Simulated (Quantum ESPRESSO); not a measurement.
# Electron bands of BeTe

BeTe in the cubic space group F4̄3m; a = 5.540 Å. The bands below were taken from a PBE calculation by Quantum ESPRESSO (a plane-wave cutoff of 1197 eV). Dots are the computed points. Zero is the top of the valence band.

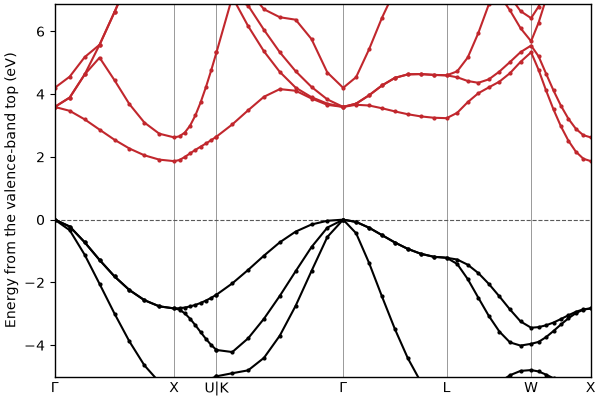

On the lines shown, the highest filled state is at Γ, the lowest empty one at X. The gap between them is 1.86 eV and indirect; the smallest vertical gap is 3.59 eV, at Γ. Gaps from PBE tend to fall short of measured ones, often by a third or more. No spin–orbit coupling is included, which for Te changes the bands noticeably.

Measured cost of this study's runs, whether or not they are used above (Quantum ESPRESSO's pw.x, PBE, BeTe, 2 atoms, cutoff 88 Ry), all on 4 MPI ranks of Arm Neoverse V1, shared host:

| run | k-mesh | wall time |
| --- | --- | --- |
| SCF | 6×6×6 | 6.6 s |
| bands at fixed density | – | 5.4 s |

Each time is that of one step. Some steps read the files of earlier runs, which need not all be listed here.

[This study's Quantum ESPRESSO runs used version 7.5.]
